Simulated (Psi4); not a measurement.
# HSE06/6-31G(d) (spherical functions) run of C5H6 (cyclopentadiene)

Aim: the energy change on altering one bond length of C5H6 (cyclopentadiene) at HSE06/6-31G* (spherical functions), from 2 runs. 

Program for the calculation: Psi4 1.11.

**Measured values to compare with.**

NIST CCCBDB quotes, for the gas: dipole moment 0.42 D.

The results are compared with them further down.

## Step 1: The structure to begin with

C5H6: 11 atoms, total charge 0, spin state singlet. SMILES: `C1=CCC=C1`. Geometry: relaxed at PBE0-D4/def2-TZVP.

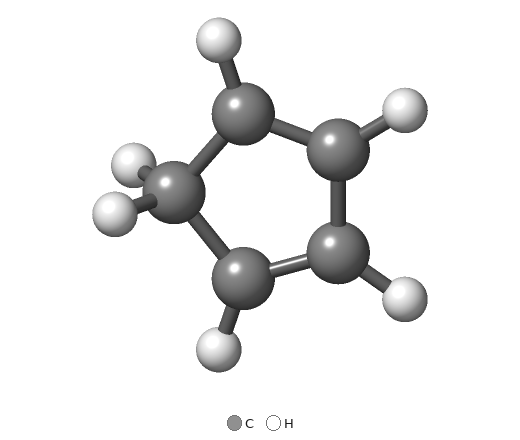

The structure, seen from a chosen angle (carbon grey, hydrogen white).

## Step 2: A single-point energy at HSE06/6-31G(d) (spherical functions)

File job.json:

```json
{
 "schema_name": "qcschema_input",
 "schema_version": 1,
 "molecule": {
  "schema_name": "qcschema_molecule",
  "schema_version": 2,
  "symbols": ["C", "C", "C", "C", "C", "H", "H", "H", "H", "H", "H"],
  "geometry": [-2.25047484, 0.8231647, -0.47847865, -1.37572062, 0.02910178, 1.76576009, 1.31524938, -0.76496114, 1.47738788, 1.84418373, -0.30613563, -1.25477815, -0.24453056, 0.61491688, -2.35988998, -4.13755535, 1.51310371, -0.86152614, -2.40996773, -0.04459754, 3.52641792, 1.59776344, -2.75314199, 1.99933024, 2.58155486, 0.32711159, 2.70608781, 3.64263608, -0.67501017, -2.15164217, -0.4395503, 1.12911136, -4.33011844],
  "molecular_charge": 0,
  "molecular_multiplicity": 1,
  "fix_symmetry": "c1"
 },
 "driver": "energy",
 "model": {
  "method": "hse06",
  "basis": "6-31G*"
 },
 "keywords": {
  "reference": "rks",
  "puream": true,
  "e_convergence": 1e-09,
  "d_convergence": 1e-08,
  "scf_type": "pk",
  "dft_radial_points": 99,
  "dft_spherical_points": 590,
  "scf_properties": ["QUADRUPOLE", "LOWDIN_CHARGES", "MULLIKEN_CHARGES"]
 }
}
```

Command:

```
$ psi4 --qcschema job.json -n 1 --memory 1600MB
```

stdout:

```text
[...]
  Running in c1 symmetry.
[...]
  Nuclear repulsion =  157.413912428187189
[...]
  Multiplicity = 1
[...]
  Nalpha       = 18
  Nbeta        = 18
[...]
    Number of basis functions: 82
[...]
   @RKS iter   1:  -193.56867307028529   -3.54273e-02   8.86610e-03 ADIIS/DIIS
[...]
   @RKS iter  10:  -193.87584424271483    6.13340e-11   6.70887e-09 DIIS
[...]
    Orbital Energies [Eh]
    ---------------------
    Doubly Occupied:
       1A    -10.211714     2A    -10.204526     3A    -10.204303
       4A    -10.203447     5A    -10.203394     6A     -0.862413
       7A     -0.704401     8A     -0.704128     9A     -0.546416
      10A     -0.524942    11A     -0.509441    12A     -0.430211
      13A     -0.387724    14A     -0.364854    15A     -0.350203
      16A     -0.349994    17A     -0.290751    18A     -0.207032
[...]
  @RKS Final Energy:  -193.87584424271483
   => Energetics <=
    Nuclear Repulsion Energy =            157.4139124281871887
    One-Electron Energy =                -571.6668485678769684
    Two-Electron Energy =                 243.0828465606516886
    DFT Exchange-Correlation Energy =     -22.7057546636767285
    Empirical Dispersion Energy =           0.0000000000000000
    VV10 Nonlocal Energy =                  0.0000000000000000
    Total Energy =                       -193.8758442427148339
[...]
 Multipole Moments:
 ------------------------------------------------------------------------------------
     Multipole            Electronic (a.u.)      Nuclear  (a.u.)        Total (a.u.)
 ------------------------------------------------------------------------------------
 L = 1.  Multiply by 2.5417464519 to convert [e a0] to [Debye]
 Dipole X            :         -0.6445767            0.7609225            0.1163459
 Dipole Y            :          0.3734303           -0.4410809           -0.0676506
 Dipole Z            :         -0.7285639            0.8601215            0.1315576
 Magnitude           :                                                    0.1882030
 L = 2.  Multiply by 1.3450342976 to convert [e a0^2] to [Debye ang]
 Quadrupole XX       :       -138.8409516          118.1829205          -20.6580311
 Quadrupole XY       :         33.0795659          -34.1749014           -1.0953355
[...]
  Mulliken Charges: (a.u.)
   Center  Symbol    Alpha    Beta     Spin     Total
       1     C     3.07483  3.07483  0.00000 -0.14966
       2     C     3.08297  3.08297  0.00000 -0.16594
       3     C     3.20682  3.20682  0.00000 -0.41363
       4     C     3.08297  3.08297  0.00000 -0.16593
       5     C     3.07484  3.07484  0.00000 -0.14967
       6     H     0.42004  0.42004  0.00000  0.15993
       7     H     0.41872  0.41872  0.00000  0.16255
       8     H     0.40002  0.40002  0.00000  0.19996
       9     H     0.40004  0.40004  0.00000  0.19991
      10     H     0.41872  0.41872  0.00000  0.16255
      11     H     0.42004  0.42004  0.00000  0.15992
[...]
```

The result, in JSON:

```text
{
 "driver": "energy",
 "model": {
  "method": "hse06",
  "basis": "6-31G*"
 },
 "success": true,
 "return_result": -193.87584424271483,
 "properties": {
  "calcinfo_nbasis": 82,
  "calcinfo_nmo": 82,
  "calcinfo_nalpha": 18,
  "calcinfo_nbeta": 18,
  "calcinfo_natom": 11,
  "nuclear_repulsion_energy": 157.4139124281872,
  "return_energy": -193.87584424271483,
  "scf_one_electron_energy": -571.666848567877,
  "scf_two_electron_energy": 243.0828465606517,
  "scf_xc_energy": -22.70575466367673,
  "scf_dipole_moment": [0.11634589683425933, -0.06765060821016117, 0.13155761854688952],
  "scf_total_energy": -193.87584424271483,
  "scf_iterations": 10
 }
}
```

It took 32 s on 1 thread of Intel Xeon 6975P-C (Granite Rapids), shared host; peak memory 1 GiB.

## Step 3: The distorted shape: energy and gradient at HSE06/6-31G(d) (spherical functions)

File c5h6.json:

```json
{
  "schema_name": "qcschema_input",
  "schema_version": 1,
  "molecule": {
    "schema_name": "qcschema_molecule",
    "schema_version": 2,
    "symbols": ["C", "C", "C", "C", "C", "H", "H", "H", "H", "H", "H"],
    "geometry": [-2.22122566, 0.74604498, -0.18298218, -1.34647144, -0.04801794, 2.06125656, 1.34449856, -0.84208086, 1.77288436, 1.87343291, -0.38325536, -0.95928167, -0.21528138, 0.53779716, -2.06439351, -4.10830617, 1.43598398, -0.56602967, -2.38071855, -0.12171726, 3.8219144, 1.62701262, -2.83026171, 2.29482671, 2.61080404, 0.24999187, 3.00158428, 3.67188526, -0.75212989, -1.85614569, -0.4395503, 1.12911136, -4.33011844],
    "molecular_charge": 0,
    "molecular_multiplicity": 1,
    "fix_symmetry": "c1"
  },
  "driver": "gradient",
  "model": {
    "method": "hse06",
    "basis": "6-31G*"
  },
  "keywords": {
    "puream": true,
    "e_convergence": 1e-09,
    "d_convergence": 1e-08,
    "scf_type": "pk",
    "dft_radial_points": 99,
    "dft_spherical_points": 590
  }
}
```

Command:

```
$ psi4 --qcschema c5h6.json -n 1 --memory 1600MB
```

stdout:

```text
[...]
  Running in c1 symmetry.
[...]
  Nuclear repulsion =  156.745752967155312
[...]
  Multiplicity = 1
[...]
  Nalpha       = 18
  Nbeta        = 18
[...]
    Number of basis functions: 82
[...]
   @RKS iter   1:  -193.54620710210102   -6.41496e-02   8.98005e-03 DIIS/ADIIS
[...]
   @RKS iter  12:  -193.86324769076930    3.32534e-12   2.58008e-09 DIIS
[...]
    Orbital Energies [Eh]
    ---------------------
    Doubly Occupied:
       1A    -10.220832     2A    -10.213518     3A    -10.206571
       4A    -10.205187     5A    -10.205147     6A     -0.863828
       7A     -0.705778     8A     -0.700849     9A     -0.545943
      10A     -0.520178    11A     -0.499243    12A     -0.431614
      13A     -0.383691    14A     -0.366247    15A     -0.351624
      16A     -0.341845    17A     -0.291990    18A     -0.208202
[...]
  @RKS Final Energy:  -193.86324769076930
   => Energetics <=
    Nuclear Repulsion Energy =            156.7457529671553118
    One-Electron Energy =                -570.3290191360538302
    Two-Electron Energy =                 242.3848109263322783
    DFT Exchange-Correlation Energy =     -22.6647924482030731
    Empirical Dispersion Energy =           0.0000000000000000
    VV10 Nonlocal Energy =                  0.0000000000000000
    Total Energy =                       -193.8632476907692990
[...]
 Multipole Moments:
 ------------------------------------------------------------------------------------
     Multipole            Electronic (a.u.)      Nuclear  (a.u.)        Total (a.u.)
 ------------------------------------------------------------------------------------
 L = 1.  Multiply by 2.5417464519 to convert [e a0] to [Debye]
 Dipole X            :         -0.6291741            0.7477409            0.1185668
 Dipole Y            :          0.3274570           -0.4063256           -0.0788686
 Dipole Z            :         -0.5496648            0.7269507            0.1772859
 Magnitude           :                                                    0.2273953
[...]
  -Total Gradient:
     Atom            X                  Y                   Z
    ------   -----------------  -----------------  -----------------
       1        0.004796987655    -0.002530595204     0.004220826599
       2        0.000451557830     0.000753353885    -0.003589000830
       3       -0.000870323588     0.000433064379    -0.001344607193
       4       -0.005343485098     0.000832136288     0.003988228739
       5        0.008239792814    -0.018179299729     0.068003654697
       6        0.001553943906    -0.000666344516     0.000645583311
       7        0.000886259641     0.000103974696    -0.001653477532
       8       -0.000287705911     0.001693602270    -0.000358207825
       9       -0.001117313824    -0.000890762403    -0.000950855999
      10       -0.001690045061     0.000426548905     0.000463563023
      11       -0.006618975515     0.018023814958    -0.069424488834
[...]
```

Run time: 44 s. Hardware: 1 thread of Intel Xeon 6975P-C (Granite Rapids), shared host; peak memory 1 GiB.

## Step 4: Outcome

Level: HSE06/6-31G* (spherical functions).

```
                                                          quantity          value
                                         first shape: total energy  -193.87584 Eh
                                        first shape: dipole moment         0.48 D
                                          first shape: HOMO energy       -5.63 eV
                                          first shape: LUMO energy       -0.45 eV
                                        first shape: HOMO–LUMO gap        5.18 eV
                                     distorted shape: total energy  -193.86325 Eh
                                    distorted shape: dipole moment         0.58 D
                                      distorted shape: HOMO energy       -5.67 eV
                                      distorted shape: LUMO energy       -0.48 eV
                                    distorted shape: HOMO–LUMO gap        5.19 eV
                         distorted shape: largest force on an atom     3.704 eV/Å
energy change with the C5–H11 bond stretched from 1.082 to 1.245 Å       0.343 eV
```

**Reading.** With the C5–H11 bond stretched from 1.082 to 1.245 Å the energy rises by 0.34 eV (7.9 kcal/mol). The first shape isn't relaxed at this level, so the change isn't measured from a minimum. Mulliken charges (first shape) run from -0.41 on C3 to +0.20 on H8. Experiment gives 0.42 D for the dipole moment (NIST CCCBDB), so the computed value is 0.06 D (14 %) too high.
